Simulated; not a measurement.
# How C (Diamond, Fd-3m) expands on warming, part 3 of 5

How much does C (Diamond) expand with temperature?

Experimental results on record:
- volume expansion coefficient 3.5 1e-6/K and bulk modulus 442 GPa near room temperature (given in “High-Throughput Prediction of Finite-Temperature Properties using the Quasi-Harmonic Approximation”, 2016, arXiv:1603.06924)

DFT LDA, scalar-relativistic, plane waves, PAW (the session's first sound run).

So far, isothermal bulk modulus at 298 K (GPa): step 6 (phonons on strained cells, functional LDA, q-mesh 3×3×3) 456.

### 7. Phonons on strained cells, q-mesh 6×6×6

The study relaxes the crystal at several strains, solves the phonons on some of them and minimises the free energy at each temperature (static energy, vibrations, the electrons in a metal, and PV under a set pressure); the q-mesh sets how far the force constants reach.

Contents of input.yaml:

```yaml
crystal:
  lattice:
    - [0.0, 1.7658688076, 1.7658688076]
    - [1.7658688076, 0.0, 1.7658688076]
    - [1.7658688076, 1.7658688076, 0.0]
  atoms:
    - { symbol: C, position: [0.0, 0.0, 0.0] }
    - { symbol: C, position: [0.25, 0.25, 0.25] }
kpoints:
  mp_grid: { grid: [12, 12, 12] }
hamiltonian:
  xc: lda
scf:
  occupations: { method: fixed }
  lower_state_search: "off"
output:
  eigenvalues: true
phonons:
  method: dfpt
  qmesh: [6, 6, 6]
  temperatures: { t_max: 1200.0, t_step: 50 }
  thermal_expansion: {}
```

The run is started by

```
> dft run input.yaml --threads 8 --pin off --max-ram 16384MiB --backend cpu --events-out ev --progress --plain --runs-dir out
```

Numbers of over 12 decimals in the logs are rounded to 6 here.

Log:

```text
[...]
Crystal: 2 atoms, lattice volume = 11.013 Å³
Basis set: ecut = 487.2 eV, 283 PW (Γ), exchange–correlation on 36×36×36 points (8 copies of the dense FFT grid, shifted against one another)
Bands: 8, of which v1, the nominal top of the filled ones, is band 4 counted from 1 (3 counted from 0)
Symmetry: 48 space group operations
[...]
k-points: 72 of 1728
[...]
SCF iter   1: F=—  HF=-485.994416 eV  |F-HF|=—  |Δ(HF+E_count)|=         —  Δρ=7.97e-3  dr2=2.44e-3  ethr=1.77e-3  ⟨swp⟩=3.9  Hψ=3438  notcnv=0  defer=112
[...]
SCF iter   6: F=-485.993599 eV  HF=-485.993599 eV  |F-HF|=0.00e0  |Δ(HF+E_count)|=   2.07e-9  Δρ=6.13e-7  dr2=7.06e-12  ethr=1.00e-12  ⟨swp⟩=5.8  Hψ=3540  notcnv=0
SCF 1 converged in 6 iterations: F = -485.993599 eV  dr2 = 7.06e-12
[...]
relax step   1: F+E_penalty+E_count = -485.99359877 eV  Δ(F+E_penalty+E_count) = +0.000e0 eV  max|allowed force component| = 3.701e-17 eV/Å  Δτ_max = 0.0000 Å  (6 SCF iters, accepted)
SCF converged after 6 iterations
Free energy (F): -485.993599 eV
[...]
Internal energy: -485.993599 eV  (E = F + TS)
E sigma→0 (E₀):  -485.993599 eV
Fermi energy:    13.595752 eV
[...]
--- Stress (GPa, compression-positive) ---
        0.073755      -0.000000      -0.000000
        0.000000       0.073755      -0.000000
       -0.000000      -0.000000       0.073755
  P = ⅓ Tr σ = 0.0738 GPa (0.738 kbar)
--- Band table (eV; the first three rows and the last of 72) ---
[...]
── thermal expansion: 3 new cells, 3 in all ──
thermal expansion: relaxation of cell 2
thermal expansion: relaxation of cell 3
── thermal expansion: 2 new cells, 5 in all ──
thermal expansion: relaxation of cell 4
thermal expansion: phonons of cell 4
thermal expansion: relaxation of cell 5
thermal expansion: phonons of cell 5
── thermal expansion: 5 new cells, 10 in all ──
thermal expansion: relaxation of cell 6
thermal expansion: relaxation of cell 7
thermal expansion: relaxation of cell 8
thermal expansion: relaxation of cell 9
thermal expansion: relaxation of cell 10
thermal expansion: phonons of cell 6
thermal expansion: phonons of cell 7
--- Relaxed structure (1 steps of the walk, 1 accepted, 0 SCFs on fresh bases) ---
  F+E_penalty+E_count = -485.99359877 eV   max|allowed force component| = 3.701e-17 eV/Å
  atoms:
    - { symbol: C, position: [0.0, 0.0, 0.0] }
    - { symbol: C, position: [0.250000, 0.250000, 0.250000] }
--- Thermal expansion: 10 cells in 3 rounds, 0 GPa ---
  no lower state was looked for at cell 4: scf.lower_state_search: off
  without vibrations: a 2.49744, b 2.49744, c 2.49744 Å, V 11.0147 Å³, B 467.55 GPa
  at 0 K: a 2.50675, b 2.50675, c 2.50675 Å, V 11.1383 Å³, B 456.27 GPa
  zero-point expansion: a +0.373, b +0.373, c +0.373, V +1.123 %
[...]
0.00    2.50675    2.50675    2.50675    11.1383 |    0.00    0.00    0.00    0.00 |    0.83 |     0.000     0.000 |   456.27   456.27
   150.00    2.50677    2.50677    2.50677    11.1385 |    0.14    0.14    0.14    0.42 |    1.57 |     1.994     1.994 |   456.22   456.24
   298.15    2.50696    2.50696    2.50696    11.1411 |    1.03    1.03    1.03    3.10 |       - |    12.336    12.327 |   455.51   455.83
   400.00    2.50733    2.50733    2.50733    11.1460 |    1.85    1.85    1.85    5.56 |    4.34 |    20.539    20.501 |   454.33   455.17
   550.00    2.50822    2.50822    2.50822    11.1579 |    2.85    2.85    2.85    8.54 |    6.01 |    29.902    29.780 |   451.87   453.72
   700.00    2.50943    2.50943    2.50943    11.1741 |    3.52    3.52    3.52   10.57 |    7.37 |    36.024    35.788 |   448.94   451.90
   850.00    2.51085    2.51085    2.51085    11.1930 |    3.97    3.97    3.97   11.92 |    8.45 |    39.997    39.634 |   445.75   449.84
  1000.00    2.51241    2.51241    2.51241    11.2139 |    4.29    4.29    4.29   12.86 |    9.31 |    42.664    42.170 |   442.43   447.62
  1150.00    2.51407    2.51407    2.51407    11.2361 |    4.52    4.52    4.52   13.55 |   10.02 |    44.530    43.903 |   439.02   445.29
  1200.00    2.51464    2.51464    2.51464    11.2438 |    4.58    4.58    4.58   13.74 |   10.22 |    45.029    44.358 |   437.87   444.50
[...]
vibrations' free energy: its fit passes through its cells
  the electrons' free energy at temperature is not in it: every band gap is over 1.24 eV
  free energies summed between the sampled wave vectors
[...]
the FFT grids of the static calculations differ: 18 × 18 × 18, 20 × 20 × 20
  band gaps on the cells' k-points are 4.098 to 4.280 eV
```

It took 2.1 min on 8 threads of Arm Neoverse V2, shared host; peak memory 0.74 GiB.

This step gave:

| Quantity | Value |
| --- | --- |
| volume expansion coefficient at 298 K | 3.099 1e-6/K |
| C_P at 298 K | 6.168 J/mol-atom/K |
| entropy at 298 K | 2.375 J/mol-atom/K |
| isothermal bulk modulus at 298 K | 455.5 GPa |
| Grüneisen parameter at 298 K | 0.7683 |
| volume at 298 K | 5.571 Å³/atom |
| principal linear expansion coefficients at 298 K | 1.033, 1.033, 1.033 1e-6/K |

Strained cells of the study; zero-point energy where phonons were solved; the pressures are stresses at a fixed cutoff and can carry an offset from the finite basis. Expansion cells, by row:

```csv
cell,|a| (Å),|b| (Å),|c| (Å),V (Å³/atom),E - E_lowest (meV/atom),"pressure, compression positive (GPa)",gap (eV),zero-point energy (meV/atom)
1,2.497,2.497,2.497,5.506,0.003,-0.028,4.205,-
2,2.517,2.517,2.517,5.64,4.485,-10.73,4.145,-
3,2.478,2.478,2.478,5.376,4.719,11.65,4.265,-
4,2.498,2.498,2.498,5.508,0,-0.17,4.204,183.7
5,2.51,2.51,2.51,5.591,1.828,-6.974,4.166,181.1
6,2.505,2.505,2.505,5.561,0.749,-4.521,4.18,182.1
7,2.521,2.521,2.521,5.667,6.462,-12.78,4.133,178.7
8,2.473,2.473,2.473,5.346,7.245,14.59,4.28,-
9,2.485,2.485,2.485,5.426,1.791,7.007,4.242,-
10,2.533,2.533,2.533,5.748,14.37,-18.59,4.098,-
```

Quasi-harmonic; a, b, c are the run's own cell vectors. Expansion, by row:

| T (K) | a (Å) | b (Å) | c (Å) | alpha (deg) | beta (deg) | gamma (deg) | cell volume (Å³/cell) | alpha_a (1e-6/K) | alpha_b (1e-6/K) | alpha_c (1e-6/K) | alpha_V (1e-6/K) | C_P (J/mol-atom/K) | C_V (J/mol-atom/K) | S (J/mol-atom/K) | B_T (GPa) | B_S (GPa) | Grueneisen | extrapolation | fit error (1e-6/K) |
| --- | --- | --- | --- | --- | --- | --- | --- | --- | --- | --- | --- | --- | --- | --- | --- | --- | --- | --- | --- |
| 0 | 2.507 | 2.507 | 2.507 | 60 | 60 | 60 | 11.14 | 0 | 0 | 0 | 0 | 0 | 0 | 0 | 456.3 | 456.3 | - | 0 | 0 |
| 50 | 2.507 | 2.507 | 2.507 | 60 | 60 | 60 | 11.14 | 0 | 0 | 0 | 0.01 | 0.023 | 0.023 | 0.007 | 456.3 | 456.3 | 0.74 | 0 | 0 |
| 100 | 2.507 | 2.507 | 2.507 | 60 | 60 | 60 | 11.14 | 0.04 | 0.04 | 0.04 | 0.11 | 0.246 | 0.246 | 0.071 | 456.3 | 456.3 | 0.67 | 0 | 0 |
| 150 | 2.507 | 2.507 | 2.507 | 60 | 60 | 60 | 11.14 | 0.14 | 0.14 | 0.14 | 0.42 | 0.997 | 0.997 | 0.291 | 456.2 | 456.2 | 0.644 | 0 | 0 |
| 200 | 2.507 | 2.507 | 2.507 | 60 | 60 | 60 | 11.14 | 0.35 | 0.35 | 0.35 | 1.05 | 2.365 | 2.364 | 0.752 | 456.1 | 456.2 | 0.678 | 0 | 0 |
| 250 | 2.507 | 2.507 | 2.507 | 60 | 60 | 60 | 11.14 | 0.66 | 0.66 | 0.66 | 1.99 | 4.192 | 4.19 | 1.47 | 455.9 | 456 | 0.727 | 0 | 0 |
| 298.1 | 2.507 | 2.507 | 2.507 | 60 | 60 | 60 | 11.14 | 1.03 | 1.03 | 1.03 | 3.1 | 6.168 | 6.164 | 2.375 | 455.5 | 455.8 | 0.768 | 0 | 0 |
| 300 | 2.507 | 2.507 | 2.507 | 60 | 60 | 60 | 11.14 | 1.05 | 1.05 | 1.05 | 3.14 | 6.245 | 6.241 | 2.414 | 455.5 | 455.8 | 0.77 | 0 | 0 |
| 350 | 2.507 | 2.507 | 2.507 | 60 | 60 | 60 | 11.14 | 1.46 | 1.46 | 1.46 | 4.37 | 8.317 | 8.307 | 3.533 | 455 | 455.5 | 0.803 | 0 | 0 |
| 400 | 2.507 | 2.507 | 2.507 | 60 | 60 | 60 | 11.15 | 1.85 | 1.85 | 1.85 | 5.56 | 10.27 | 10.25 | 4.773 | 454.3 | 455.2 | 0.828 | 0 | 0 |
| 450 | 2.508 | 2.508 | 2.508 | 60 | 60 | 60 | 11.15 | 2.22 | 2.22 | 2.22 | 6.67 | 12.04 | 12.01 | 6.086 | 453.6 | 454.7 | 0.846 | 0 | 0.01 |
| 500 | 2.508 | 2.508 | 2.508 | 60 | 60 | 60 | 11.15 | 2.56 | 2.56 | 2.56 | 7.67 | 13.59 | 13.55 | 7.437 | 452.8 | 454.3 | 0.86 | 0 | 0.01 |
| 550 | 2.508 | 2.508 | 2.508 | 60 | 60 | 60 | 11.16 | 2.85 | 2.85 | 2.85 | 8.54 | 14.95 | 14.89 | 8.798 | 451.9 | 453.7 | 0.871 | 0 | 0.01 |
| 600 | 2.509 | 2.509 | 2.509 | 60 | 60 | 60 | 11.16 | 3.1 | 3.1 | 3.1 | 9.31 | 16.12 | 16.05 | 10.15 | 450.9 | 453.1 | 0.88 | 0 | 0.01 |
| 650 | 2.509 | 2.509 | 2.509 | 60 | 60 | 60 | 11.17 | 3.33 | 3.33 | 3.33 | 9.98 | 17.14 | 17.04 | 11.48 | 449.9 | 452.5 | 0.886 | 0 | 0.01 |
| 700 | 2.509 | 2.509 | 2.509 | 60 | 60 | 60 | 11.17 | 3.52 | 3.52 | 3.52 | 10.57 | 18.01 | 17.89 | 12.79 | 448.9 | 451.9 | 0.892 | 0 | 0 |
| 750 | 2.51 | 2.51 | 2.51 | 60 | 60 | 60 | 11.18 | 3.69 | 3.69 | 3.69 | 11.08 | 18.77 | 18.63 | 14.05 | 447.9 | 451.2 | 0.897 | 0 | 0 |
| 800 | 2.51 | 2.51 | 2.51 | 60 | 60 | 60 | 11.19 | 3.84 | 3.84 | 3.84 | 11.53 | 19.43 | 19.27 | 15.29 | 446.8 | 450.6 | 0.9 | 0 | 0 |
| 850 | 2.511 | 2.511 | 2.511 | 60 | 60 | 60 | 11.19 | 3.97 | 3.97 | 3.97 | 11.92 | 20 | 19.82 | 16.48 | 445.8 | 449.8 | 0.904 | 0 | 0 |
| 900 | 2.511 | 2.511 | 2.511 | 60 | 60 | 60 | 11.2 | 4.09 | 4.09 | 4.09 | 12.27 | 20.5 | 20.3 | 17.64 | 444.7 | 449.1 | 0.907 | 0 | 0 |
| 950 | 2.512 | 2.512 | 2.512 | 60 | 60 | 60 | 11.21 | 4.19 | 4.19 | 4.19 | 12.58 | 20.94 | 20.72 | 18.76 | 443.6 | 448.4 | 0.909 | 0 | 0.01 |
| 1000 | 2.512 | 2.512 | 2.512 | 60 | 60 | 60 | 11.21 | 4.29 | 4.29 | 4.29 | 12.86 | 21.33 | 21.09 | 19.84 | 442.4 | 447.6 | 0.911 | 0 | 0.01 |
| 1050 | 2.513 | 2.513 | 2.513 | 60 | 60 | 60 | 11.22 | 4.37 | 4.37 | 4.37 | 13.12 | 21.68 | 21.41 | 20.89 | 441.3 | 446.9 | 0.913 | 0 | 0.01 |
| 1100 | 2.514 | 2.514 | 2.514 | 60 | 60 | 60 | 11.23 | 4.45 | 4.45 | 4.45 | 13.34 | 21.99 | 21.7 | 21.91 | 440.2 | 446.1 | 0.915 | 0 | 0.02 |
| 1150 | 2.514 | 2.514 | 2.514 | 60 | 60 | 60 | 11.24 | 4.52 | 4.52 | 4.52 | 13.55 | 22.27 | 21.95 | 22.89 | 439 | 445.3 | 0.917 | 0 | 0.02 |
| 1200 | 2.515 | 2.515 | 2.515 | 60 | 60 | 60 | 11.24 | 4.58 | 4.58 | 4.58 | 13.74 | 22.52 | 22.18 | 23.85 | 437.9 | 444.5 | 0.918 | 0 | 0.02 |

Table of expansion coefficient by temperature; values in 1e-6/K:

| temperature (K) | volume | principal 1 |
| --- | --- | --- |
| 0 | 0 | 0 |
| 100 | 0.11 | 0.04 |
| 200 | 1.05 | 0.35 |
| 298 | 3.1 | 1.03 |
| 350 | 4.37 | 1.46 |
| 450 | 6.67 | 2.22 |
| 550 | 8.54 | 2.85 |
| 600 | 9.31 | 3.1 |
| 700 | 10.6 | 3.52 |
| 800 | 11.5 | 3.84 |
| 900 | 12.3 | 4.09 |
| 1000 | 12.9 | 4.29 |
| 1100 | 13.3 | 4.45 |
| 1200 | 13.7 | 4.58 |

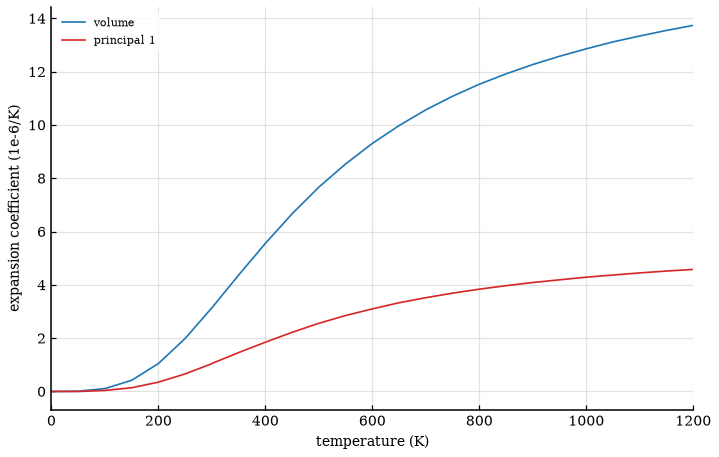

Expansion coefficient against temperature.

Changing the q-mesh (3×3×3 → 6×6×6) takes the volume expansion at 298 K from 3.00 to 3.10 × 10⁻⁶/K and B_T from 456 to 456 GPa.

[end of part 3 of 5]

[Logs are printed without paths, hosts, clocks, repeated set-up lines and the standing remarks that a program may print on its own settings, such as how far it seeks lower states.]

[Hosts, paths, dates, database ids (printed as entryN), source tags and the programs' standing remarks are cut or masked in the printed files.]

[A step with changed settings may run another functional than the one named; its input shows which.]
